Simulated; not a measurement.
**MgF2 (P4_2/mnm): Sb_Mg, q = −1**

Wanted: the geometry of Sb_Mg at charge −1 in MgF2 (P4_2/mnm), and the states that it brings. We take a cell of 72 host atoms with 1 Mg taken out and 1 Sb put in.

Method: plane-wave PAW DFT, PBEsol; relaxation and single points of a defect supercell at fixed charge in a uniform background.

**1. Starting point**

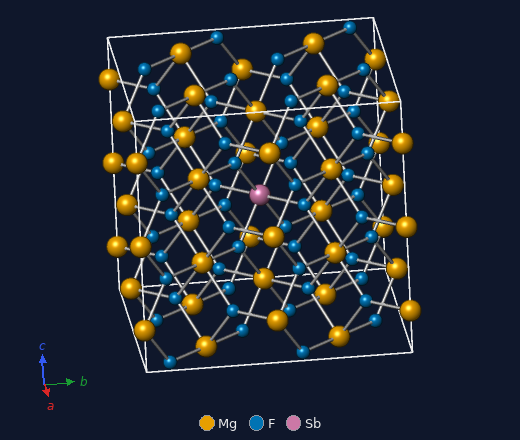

Start, viewed slightly off an axis; magnesium orange, fluorine blue, antimony pink. Some periodic images of atoms are drawn too.

The cell holds 72 atoms: 23 Mg, 48 F and 1 Sb. Its edges and angles: a = 9.279 Å, b = 9.279 Å, c = 9.191 Å, α = 90.0°, β = 90.0°, γ = 90.0°. It derives from MgF2 (space group P4_2/mnm). Nearest the centre at fractional (0.500, 0.500, 0.667): Sb68 at 0.00 Å, F15 at 1.99 Å, F71 at 1.99 Å, F28 at 2.00 Å, F54 at 2.00 Å, F34 at 2.00 Å, F48 at 2.00 Å, Mg62 at 3.06 Å. The cell carries charge −1.

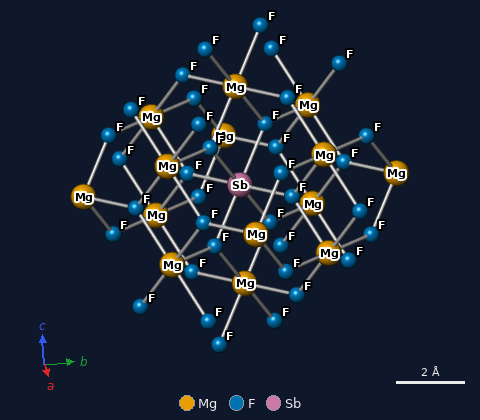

The atoms within 5 Å of the centre.

Coordinates:

```xyz
72
Lattice="9.2787 0.0000 0.0000 0.0000 9.2787 0.0000 0.0000 0.0000 9.1909" Properties=species:S:1:pos:R:3 pbc="T T T"
Mg    2.3197    2.3197    1.5318
Mg    0.0000    0.0000    0.0000
F     3.2315    3.2315    0.0000
F     3.7276    0.9118    1.5318
F     1.4079    1.4079    0.0000
F     0.9118    3.7276    1.5318
Mg    2.3197    2.3197    4.5955
Mg    0.0000    0.0000    3.0636
F     3.2315    3.2315    3.0636
F     3.7276    0.9118    4.5955
F     1.4079    1.4079    3.0636
F     0.9118    3.7276    4.5955
Mg    2.3197    2.3197    7.6591
Mg    0.0000    0.0000    6.1273
F     3.2315    3.2315    6.1273
F     3.7276    0.9118    7.6591
F     1.4079    1.4079    6.1273
F     0.9118    3.7276    7.6591
Mg    2.3197    6.9591    1.5318
Mg    0.0000    4.6394    0.0000
F     3.2315    7.8709    0.0000
F     3.7276    5.5512    1.5318
F     1.4079    6.0472    0.0000
F     0.9118    8.3669    1.5318
Mg    2.3197    6.9591    4.5955
Mg    0.0000    4.6394    3.0636
F     3.2315    7.8709    3.0636
F     3.7276    5.5512    4.5955
F     1.4079    6.0472    3.0636
F     0.9118    8.3669    4.5955
Mg    2.3197    6.9591    7.6591
Mg    0.0000    4.6394    6.1273
F     3.2315    7.8709    6.1273
F     3.7276    5.5512    7.6591
F     1.4079    6.0472    6.1273
F     0.9118    8.3669    7.6591
Mg    6.9591    2.3197    1.5318
Mg    4.6394    0.0000    0.0000
F     7.8709    3.2315    0.0000
F     8.3669    0.9118    1.5318
F     6.0472    1.4079    0.0000
F     5.5512    3.7276    1.5318
Mg    6.9591    2.3197    4.5955
Mg    4.6394    0.0000    3.0636
F     7.8709    3.2315    3.0636
F     8.3669    0.9118    4.5955
F     6.0472    1.4079    3.0636
F     5.5512    3.7276    4.5955
Mg    6.9591    2.3197    7.6591
Mg    4.6394    0.0000    6.1273
F     7.8709    3.2315    6.1273
F     8.3669    0.9118    7.6591
F     6.0472    1.4079    6.1273
F     5.5512    3.7276    7.6591
Mg    6.9591    6.9591    1.5318
Mg    4.6394    4.6394    0.0000
F     7.8709    7.8709    0.0000
F     8.3669    5.5512    1.5318
F     6.0472    6.0472    0.0000
F     5.5512    8.3669    1.5318
Mg    6.9591    6.9591    4.5955
Mg    4.6394    4.6394    3.0636
F     7.8709    7.8709    3.0636
F     8.3669    5.5512    4.5955
F     6.0472    6.0472    3.0636
F     5.5512    8.3669    4.5955
Mg    6.9591    6.9591    7.6591
Sb    4.6394    4.6394    6.1273
F     7.8709    7.8709    6.1273
F     8.3669    5.5512    7.6591
F     6.0472    6.0472    6.1273
F     5.5512    8.3669    7.6591
```

Screening for the image-charge correction: ε∞ = (2.03, 2.03, 2.06), ε0 = (5.73, 5.73, 4.84), from a response run on this crystal (DFPT, PBEsol) at that run's own cell.

The cell's shortest repeat is 9.2 Å.

**2. Geometry, PBEsol**

Each atom starts 0.05 Å or so off its site in a random direction: a symmetric start keeps its symmetry, and would miss off-centre moves and Jahn–Teller distortions. Forces are taken at one point at (¼, ¼, ¼). The cell holds 1 electron more than the neutral one, with a uniform background that keeps it neutral on the whole.

Input file qm1.relax/input.yaml:

```yaml
crystal:
  lattice:
    - [4.63936861, 0.0, 0.0]
    - [0.0, 4.63936861, 0.0]
    - [0.0, 0.0, 3.06364118]
  atoms:
    - { symbol: Mg, position: [0.5, 0.5, 0.5] }
    - { symbol: Mg, position: [0.0, 0.0, 0.0] }
    - { symbol: F, position: [0.69653738, 0.69653738, 0.0] }
    - { symbol: F, position: [0.80346262, 0.19653738, 0.5] }
    - { symbol: F, position: [0.30346262, 0.30346262, 0.0] }
    - { symbol: F, position: [0.19653738, 0.80346262, 0.5] }
  supercell: [2, 2, 3]
  defects: [{ substitution: { at: 67, symbol: Sb } }]
total_charge: -1
basis:
  ecutwfc: 420
  xc_grid: 2
hamiltonian:
  xc: pbesol
  pseudopotentials: { kind: paw, paw: { folder: soft_1 }, xc_functional: pbe }
kpoints:
  mp_grid: { grid: [1, 1, 1], shift: [0.25, 0.25, 0.25] }
scf:
  occupations: { method: fixed }
  max_iter: 100
output:
  forces: true
  charged_corrections: { epsilon: [2.03, 2.03, 2.06], static_epsilon: [5.73, 5.73, 4.84] }
relax:
  f_tol: 0.02
  max_steps: 80
  random_displacement: { amplitude: 0.05, seed: 6548 }
checkpoint:
  write: "../qm1.relax.run"
  compress: false
  write_wavefunctions: true
  write_every: 100000
```

Run with:

```console
dft run input.yaml --threads 4 --pin off --max-ram 15073MiB --backend cpu --events-out ev --progress --plain --runs-dir out
```

Numbers of over 12 decimals in the logs are rounded to 6 here.

Log:

```text
[... repeated set-up lines and file paths are left out, and long positions are rounded to six places ...]
Engine: dft, aarch64-unknown-linux-gnu
Pseudopotentials: kind: paw
Pseudopotential: Mg, paw, valence charge 10, recommended cutoff 420 eV (normal), soft_1/Mg.paw
Pseudopotential: F, paw, valence charge 7, recommended cutoff 420 eV (normal), soft_1/F.paw
Pseudopotential: Sb, paw, valence charge 15, recommended cutoff 420 eV (normal), soft_1/Sb.paw
Functional definition: PBEsol
  exchange = pbesol_x
  correlation = pbesol_c
Crystal: 72 atoms, lattice volume = 791.292 Å³
Basis set: ecut = 420 eV, 15483 PW (Γ), exchange–correlation on 128×128×128 points (8 copies of the dense FFT grid, shifted against one another)
Bands: 363, of which v1, the nominal top of the filled ones, is band 291 counted from 1 (290 counted from 0)
Symmetry: 1 space group operations
k-points: 1
Non-local potential: Mg, projectors of the file, l = 0: 3, l = 1: 2, l = 2: 1
Non-local potential: F, projectors of the file, l = 0: 2, l = 1: 2, l = 2: 1
Non-local potential: Sb, projectors of the file, l = 0: 2, l = 1: 2, l = 2: 2, l = 3: 1
PAW form: soft (Blöchl's): semilocal exchange-correlation on the pseudo side does not see the compensation charge
PAW frozen core: Mg, regenerated for the run's functional, and the local potential with it (the file was generated under x = pbe(κ = 0.804, μ = 0.219515), c = pbe(β = 0.066725))
PAW frozen core: F, regenerated for the run's functional, and the local potential with it (the file was generated under x = pbe(κ = 0.804, μ = 0.219515), c = pbe(β = 0.066725))
PAW frozen core: Sb, regenerated for the run's functional, and the local potential with it (the file was generated under x = pbe(κ = 0.804, μ = 0.219515), c = pbe(β = 0.066725))
PAW one-centre angular grid: Mg, 110 points (default); XC on 64 Gauss nodes
PAW one-centre angular grid: F, 110 points (default); XC on 64 Gauss nodes
PAW one-centre angular grid: Sb, 590 points (default); XC on 64 Gauss nodes
Initial density: superposition of atomic densities (chi_scale 0.1, normalization cell, long waves kept (reshape's long-wave potential 0.11 eV rms))
Initial wavefunctions: pseudopotential atomic-orbital guess
Functional: x = pbesol(κ = 0.804, μ = 0.123457), c = pbesol(β = 0.046)
SCF iter   1: F=—  HF=-88930.947726 eV  |F-HF|=—  |Δ(HF+E_count)|=         —  Δρ=1.16e-1  dr2=7.36e1  ethr=3.10e-3  ⟨swp⟩=4.0  Hψ=1124  notcnv=0  defer=67
preconditioner: auto → Resta (q_TF=auto, 2.592 Å⁻¹)  ε∞=3.7  [insulator: Δε(μ)=0.742 eV  Ē_g=13.736 eV  n_scr=250 (ndim 8)  ℏωp=22.6 eV  f_vac=0.004  ε∞_Penn≈3.7]
SCF iter   2: F=—  HF=-88908.652079 eV  |F-HF|=—  |Δ(HF+E_count)|=    2.23e1  Δρ=4.66e-2  dr2=1.53e1  ethr=3.10e-3  ⟨swp⟩=3.0  Hψ=664  notcnv=0  defer=70
SCF iter   3: F=—  HF=-88905.581032 eV  |F-HF|=—  |Δ(HF+E_count)|=    3.07e0  Δρ=1.85e-2  dr2=3.25e0  ethr=2.63e-3  ⟨swp⟩=3.0  Hψ=662  notcnv=0  defer=66
SCF iter   4: F=—  HF=-88904.675051 eV  |F-HF|=—  |Δ(HF+E_count)|=   9.06e-1  Δρ=4.56e-3  dr2=2.55e-1  ethr=5.58e-4  ⟨swp⟩=3.0  Hψ=449  notcnv=0  defer=70
SCF iter   5: F=—  HF=-88904.678812 eV  |F-HF|=—  |Δ(HF+E_count)|=   3.76e-3  Δρ=2.78e-3  dr2=8.56e-2  ethr=4.38e-5  ⟨swp⟩=3.0  Hψ=591  notcnv=0  defer=70
SCF iter   6: F=—  HF=-88904.668865 eV  |F-HF|=—  |Δ(HF+E_count)|=   9.95e-3  Δρ=1.07e-3  dr2=1.06e-2  ethr=1.47e-5  ⟨swp⟩=3.0  Hψ=500  notcnv=0  defer=70
SCF iter   7: F=—  HF=-88904.673004 eV  |F-HF|=—  |Δ(HF+E_count)|=   4.14e-3  Δρ=7.59e-4  dr2=5.27e-3  ethr=1.82e-6  ⟨swp⟩=3.0  Hψ=497  notcnv=0  defer=70
SCF iter   8: F=—  HF=-88904.674396 eV  |F-HF|=—  |Δ(HF+E_count)|=   1.39e-3  Δρ=2.26e-4  dr2=7.62e-4  ethr=9.06e-7  ⟨swp⟩=2.0  Hψ=582  notcnv=0  defer=70
SCF iter   9: F=—  HF=-88904.674459 eV  |F-HF|=—  |Δ(HF+E_count)|=   6.36e-5  Δρ=1.20e-4  dr2=1.92e-4  ethr=1.31e-7  ⟨swp⟩=2.0  Hψ=496  notcnv=0  defer=70
SCF iter  10: F=—  HF=-88904.674452 eV  |F-HF|=—  |Δ(HF+E_count)|=   7.63e-6  Δρ=4.29e-5  dr2=2.36e-5  ethr=3.30e-8  ⟨swp⟩=2.0  Hψ=491  notcnv=0  defer=70
SCF iter  11: F=-88904.674449 eV  HF=-88904.674452 eV  |F-HF|=2.11e-6  |Δ(HF+E_count)|=   5.41e-8  Δρ=1.79e-5  dr2=3.34e-6  ethr=1.72e-9  ⟨swp⟩=4.0  Hψ=1139  notcnv=0
SCF 1 converged in 11 iterations: F = -88904.674449 eV  dr2 = 3.34e-6
  greatest PAW one-centre occupation: 1.000 electrons in one spin orbital (limit 2), on the Mg atom at site 36 (counted from 0), in its partial waves of l = 0
relax step   1: F+E_penalty+E_count = -88904.67444947 eV  Δ(F+E_penalty+E_count) = +0.000e0 eV  max|allowed force component| = 3.058e0 eV/Å  Δτ_max = 0.0000 Å  (11 SCF iters, dr2 threshold 1.00e-5 eV, accepted)
[... the SCF cycles and remarks between the steps are left out from here to the last step ...]
relax step   2: F+E_penalty+E_count = -88907.33215171 eV  Δ(F+E_penalty+E_count) = -2.658e0 eV  max|allowed force component| = 2.092e0 eV/Å  Δτ_max = 0.1499 Å  (28 SCF iters, dr2 threshold 1.00e-4 eV, accepted)
relax step   3: F+E_penalty+E_count = -88908.95315152 eV  Δ(F+E_penalty+E_count) = -1.621e0 eV  max|allowed force component| = 1.519e0 eV/Å  Δτ_max = 0.1962 Å  (15 SCF iters, dr2 threshold 1.00e-4 eV, accepted)
relax step   4: F+E_penalty+E_count = -88909.96069006 eV  Δ(F+E_penalty+E_count) = -1.008e0 eV  max|allowed force component| = 5.187e-1 eV/Å  Δτ_max = 0.2000 Å  (7 SCF iters, dr2 threshold 1.00e-4 eV, accepted)
relax step   5: F+E_penalty+E_count = -88910.21206376 eV  Δ(F+E_penalty+E_count) = -2.514e-1 eV  max|allowed force component| = 8.327e-1 eV/Å  Δτ_max = 0.1667 Å  (6 SCF iters, dr2 threshold 3.14e-5 eV, accepted)
relax step   6: F+E_penalty+E_count = -88910.47565152 eV  Δ(F+E_penalty+E_count) = -2.636e-1 eV  max|allowed force component| = 2.501e-1 eV/Å  Δτ_max = 0.2000 Å  (6 SCF iters, dr2 threshold 8.08e-5 eV, accepted)
relax step   7: F+E_penalty+E_count = -88910.50693904 eV  Δ(F+E_penalty+E_count) = -3.129e-2 eV  max|allowed force component| = 4.380e-1 eV/Å  Δτ_max = 0.1896 Å  (7 SCF iters, dr2 threshold 5.64e-6 eV, accepted)
relax step   8: F+E_penalty+E_count = -88910.53476923 eV  Δ(F+E_penalty+E_count) = -2.783e-2 eV  max|allowed force component| = 4.121e-1 eV/Å  Δτ_max = 0.2000 Å  (7 SCF iters, dr2 threshold 1.73e-5 eV, accepted)
relax step   9: F+E_penalty+E_count = -88910.57388367 eV  Δ(F+E_penalty+E_count) = -3.911e-2 eV  max|allowed force component| = 8.681e-2 eV/Å  Δτ_max = 0.0949 Å  (5 SCF iters, dr2 threshold 1.00e-4 eV, accepted)
relax step  10: F+E_penalty+E_count = -88910.57276588 eV  Δ(F+E_penalty+E_count) = +1.118e-3 eV  max|allowed force component| = 1.203e-1 eV/Å  Δτ_max = 0.0518 Å  (7 SCF iters, dr2 threshold 4.71e-7 eV, rejected (line search))
relax step  11: F+E_penalty+E_count = -88910.57964083 eV  Δ(F+E_penalty+E_count) = -5.757e-3 eV  max|allowed force component| = 4.750e-2 eV/Å  Δτ_max = 0.0254 Å  (8 SCF iters, accepted)
relax step  12: F+E_penalty+E_count = -88910.58573187 eV  Δ(F+E_penalty+E_count) = -6.091e-3 eV  max|allowed force component| = 1.065e-1 eV/Å  Δτ_max = 0.0806 Å  (8 SCF iters, accepted)
relax step  13: F+E_penalty+E_count = -88910.58652018 eV  Δ(F+E_penalty+E_count) = -7.883e-4 eV  max|allowed force component| = 6.432e-2 eV/Å  Δτ_max = 0.0147 Å  (5 SCF iters, dr2 threshold 3.40e-6 eV, accepted)
relax step  14: F+E_penalty+E_count = -88910.58772897 eV  Δ(F+E_penalty+E_count) = -1.209e-3 eV  max|allowed force component| = 2.460e-2 eV/Å  Δτ_max = 0.0091 Å  (5 SCF iters, dr2 threshold 1.51e-6 eV, accepted)
relax step  15: F+E_penalty+E_count = -88910.58835604 eV  Δ(F+E_penalty+E_count) = -6.271e-4 eV  max|allowed force component| = 2.505e-2 eV/Å  Δτ_max = 0.0372 Å  (7 SCF iters, accepted)
SCF iter   1: F=—  HF=-88910.587215 eV  |F-HF|=—  |Δ(HF+E_count)|=         —  Δρ=5.36e-4  dr2=1.32e-3  ethr=3.75e-6  ⟨swp⟩=5.0  Hψ=700  notcnv=0  defer=70
SCF iter   2: F=—  HF=-88910.586932 eV  |F-HF|=—  |Δ(HF+E_count)|=   2.84e-4  Δρ=2.57e-4  dr2=2.33e-4  ethr=2.28e-7  ⟨swp⟩=2.0  Hψ=589  notcnv=0  defer=67
SCF iter   3: F=—  HF=-88910.586921 eV  |F-HF|=—  |Δ(HF+E_count)|=   1.03e-5  Δρ=7.62e-5  dr2=2.38e-5  ethr=4.00e-8  ⟨swp⟩=2.0  Hψ=565  notcnv=0  defer=66
SCF iter   4: F=—  HF=-88910.588741 eV  |F-HF|=—  |Δ(HF+E_count)|=   1.82e-3  Δρ=2.96e-5  dr2=4.05e-6  ethr=4.09e-9  ⟨swp⟩=2.0  Hψ=563  notcnv=0  defer=66
SCF iter   5: F=—  HF=-88910.588741 eV  |F-HF|=—  |Δ(HF+E_count)|=   3.34e-7  Δρ=6.12e-6  dr2=2.02e-7  ethr=6.96e-10  ⟨swp⟩=2.0  Hψ=490  notcnv=0  defer=66
SCF iter   6: F=-88910.588741 eV  HF=-88910.588741 eV  |F-HF|=4.65e-8  |Δ(HF+E_count)|=   7.39e-8  Δρ=3.68e-6  dr2=6.74e-8  ethr=1.72e-11  ⟨swp⟩=4.0  Hψ=1160  notcnv=0
SCF 16 converged in 6 iterations: F = -88910.588741 eV  dr2 = 6.74e-8
relax step  16: F+E_penalty+E_count = -88910.58874099 eV  Δ(F+E_penalty+E_count) = -3.850e-4 eV  max|allowed force component| = 1.745e-2 eV/Å  Δτ_max = 0.0073 Å  (6 SCF iters, accepted)
NSCF: frozen V_eff on 1 k-points
the band table was solved once a step of the walk had ended and its energy, with any forces and stress, was formed, with the checks that follow a solve (1478 applications of the Hamiltonian). They found nothing against the state; [...]
SCF converged after 6 iterations
Free energy (F): -88910.588741 eV
Harris-Foulkes:  -88910.588741 eV  (|F-HF|=4.65e-8)
Internal energy: -88910.588741 eV  (E = F + TS)
E sigma→0 (E₀):  -88910.588741 eV
Fermi energy:    8.007708 eV
--- Per-component energies (eV) ---
  E_band       = -9600.102601
  E_kinetic    = 11364.645279
  E_local      = -66072.759488  (includes V_loc(G=0)·N_el)
  E_nonlocal   = 9087.327217
  E_hartree    = 23237.343249
  E_xc         = -4392.325367
  E_vxc        = -5637.441505  (∫ρ·V_xc dr)
  E_paw        = -20648.251034  (= ΣΔE_a)
  E_vpaw       = -4816.585319  (= ΣTr[D̂ρ^β])
  E_aug_tail   = 0.029374  (compensation charges beyond the density's cutoff)
  E_ewald      = -41490.320908
  E_core_change = 3.722936  (= ΣΔE_core)
  E_smearing   = -0.000000  (= −TS)
  E_closure    = -0.000000  (closes the sum)
  E_deformation_potential = -13.098452  (in the stress; not in F)
  Σ components = -88910.588741   (vs F -88910.588741, Δ=0.00e0)
--- Forces (eV/Å), atoms counted from 1 ---
  atom   1  Mg    -0.00218462     0.00048397    -0.00140840
  atom   2  Mg     0.00169214    -0.00179387     0.00086252
  [... 12 atoms left out ...]
  atom  15  F      0.00281421     0.00615194     0.00005787
  [... 12 atoms left out ...]
  atom  28  F     -0.00479025     0.00362102     0.00950535
  [... 5 atoms left out ...]
  atom  34  F     -0.00204317     0.00595545    -0.01536364
  atom  35  F      0.00621993     0.00269209     0.00028778
  [... 12 atoms left out ...]
  atom  48  F      0.00071937     0.00200911    -0.00435537
  [... 5 atoms left out ...]
  atom  54  F     -0.00635565     0.00378531    -0.00081171
  [... 1 atom left out ...]
  atom  56  Mg    -0.00228782     0.00389013    -0.01093500
  [... 5 atoms left out ...]
  atom  62  Mg     0.00006076    -0.00052814     0.00502042
  [... 5 atoms left out ...]
  atom  68  Sb     0.00164008    -0.01745381     0.00981151
  [... 2 atoms left out ...]
  atom  71  F     -0.01189883    -0.00164826     0.00258058
  [... 1 atom left out ...]
  max |Σ_I F_I| component: 1.05e-4 eV/Å
--- Charged-cell corrections in eV (Makov–Payne, q = -1.000 e, ε = [5.730, 5.730, 4.840]) ---
  F (periodic)     = -88910.588741  (uncorrected; the corrections below are reported, never added to it)
  E_corr1          = +0.406973  (monopole, q²α_M/2ε̄L, of the cell on which ε is isotropic)
  F Makov-Payne    = -88910.181768  (F + E_corr1; no measured alignment; for a localised charge, not one spread in a band: unchecked)
  no potential alignment in this run, which stands beside a crystal: run the host's input off dft write-host-input, and read the two finished runs by dft place-levels (neither reads a slab, a wire or a sheet, whose cell leaves a vacuum)
--- Band table (eV) ---
  k-point 0: bands = ["-68.1313", "-68.1302", "-68.1290", "-68.0882", [... 355 left out ...] "18.1149", "18.1451", "18.1783", "18.2235"]
--- Relaxed structure (16 steps of the walk, 15 accepted, 0 SCFs on fresh bases) ---
  F+E_penalty+E_count = -88910.58874099 eV   max|allowed force component| = 1.745e-2 eV/Å
  atoms:
    - { symbol: Mg, position: [0.247980, 0.244890, 0.167005] }
    - { symbol: Mg, position: [0.002631, -0.002550, 0.001617] }
    [... 12 atoms left out ...]
    - { symbol: F, position: [0.312960, 0.359502, 0.666975] }
    [... 12 atoms left out ...]
    - { symbol: F, position: [0.370866, 0.582441, 0.445147] }
    [... 5 atoms left out ...]
    - { symbol: F, position: [0.370021, 0.581311, 0.889331] }
    - { symbol: F, position: [0.134819, 0.659074, 0.666759] }
    [... 12 atoms left out ...]
    - { symbol: F, position: [0.615723, 0.387902, 0.464285] }
    [... 5 atoms left out ...]
    - { symbol: F, position: [0.616078, 0.388349, 0.869793] }
    [... 1 atom left out ...]
    - { symbol: Mg, position: [0.507792, 0.487150, 0.009462] }
    [... 5 atoms left out ...]
    - { symbol: Mg, position: [0.507829, 0.487291, 0.324795] }
    [... 5 atoms left out ...]
    - { symbol: Sb, position: [0.463437, 0.559793, 0.667152] }
    [... 2 atoms left out ...]
    - { symbol: F, position: [0.674265, 0.670363, 0.666817] }
    [... 1 atom left out ...]
```

It took 4.6 min on 4 threads of Arm Neoverse V1, shared host; peak memory 1.8 GiB; 16 min of CPU time.

The steps of the relaxation:

| step | energy less that of the first step (eV) | largest force component (eV/Å) |
| --- | --- | --- |
| 1 | 0.0000 | 3.0583 |
| 2 | -2.6577 | 2.0916 |
| 3 | -4.2787 | 1.5194 |
| 4 | -5.2862 | 0.5187 |
| 5 | -5.5376 | 0.8327 |
| 6 | -5.8012 | 0.2501 |
| 7 | -5.8325 | 0.4380 |
| 8 | -5.8603 | 0.4121 |
| 9 | -5.8994 | 0.0868 |
| 10 | -5.8983 | 0.1203 |
| 11 | -5.9052 | 0.0475 |
| 12 | -5.9113 | 0.1065 |
| 13 | -5.9121 | 0.0643 |
| 14 | -5.9133 | 0.0246 |
| 15 | -5.9139 | 0.0251 |
| 16 | -5.9143 | 0.0175 |

Relaxation step 10 was tried and not accepted.

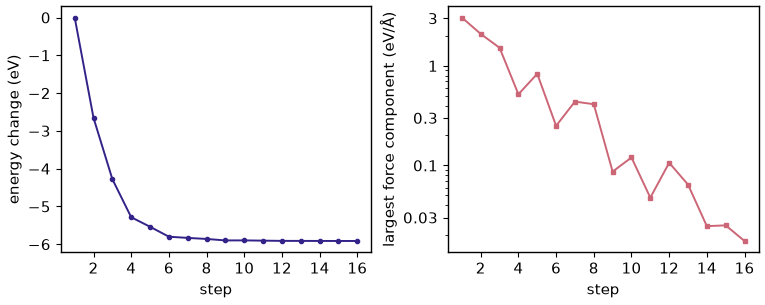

Energy and largest force along the relaxation.

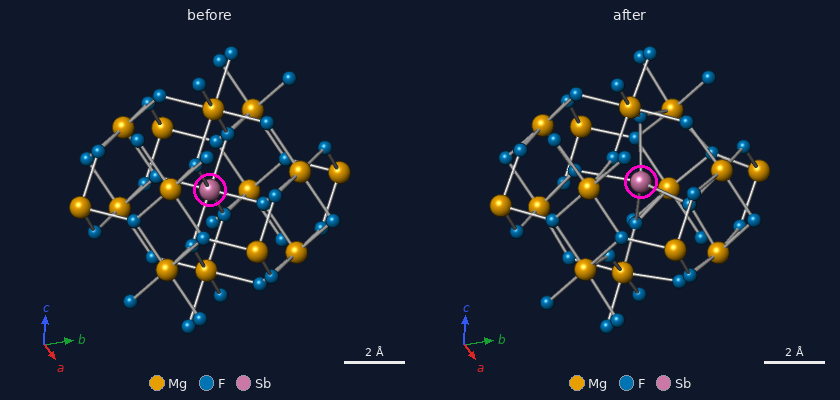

Before and after: the atoms that start within 5 Å of the centre. Sb68, which moves most, is ringed if it is among them.

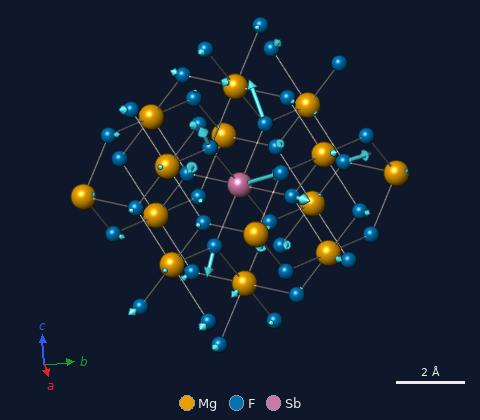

Displacements in the relaxation from the typed sites near the centre, exaggerated, the mean shift taken out; the longest in the cell stands for 0.65 Å.

The atoms that moved most (Å, from the sites as typed, ahead of the random displacement, the mean shift of all atoms taken out):

| atom | dx | dy | dz | length |
| --- | --- | --- | --- | --- |
| Sb68 | -0.338 | 0.558 | 0.002 | 0.652 |
| F34 | -0.293 | -0.154 | 0.512 | 0.610 |
| F28 | -0.285 | -0.144 | -0.507 | 0.599 |
| F33 | -0.258 | 0.369 | -0.003 | 0.450 |
| F54 | 0.166 | -0.121 | 0.333 | 0.391 |
| F48 | 0.163 | -0.125 | -0.331 | 0.389 |
| F15 | -0.326 | 0.107 | 0.000 | 0.344 |
| F71 | 0.210 | 0.176 | -0.001 | 0.274 |

The largest force component ends at 0.0175 eV/Å, within the tolerance of 0.02 eV/Å. The energy fell by 5.91 eV, counted from the randomly displaced start.

Neighbours of Sb68 at the end:

| atom | distance (Å) |
| --- | --- |
| F71 | 2.209 |
| F28 | 2.224 |
| F34 | 2.227 |
| F15 | 2.325 |
| F54 | 2.829 |
| F48 | 2.831 |
| Mg31 | 3.062 |
| Mg25 | 3.069 |

Among the bonds that opened: F48–Sb68 2.00 to 2.83 Å; F54–Sb68 2.00 to 2.83 Å.

(Continued in part 2 of 2.)

[Logs are printed without paths, hosts, clocks, repeated set-up lines and the standing remarks that a program may print on its own settings, such as how far it seeks lower states.]

[Hosts, paths, dates, database ids (printed as entryN), source tags and the programs' standing remarks are cut or masked in the printed files.]

[A defect's name tells the site on which it was built; relaxed atoms can leave that site.]

[For some hosts the program warned that the k-mesh of the response run may be too coarse for force constants and the static dielectric constant; such warnings are not shown here.]
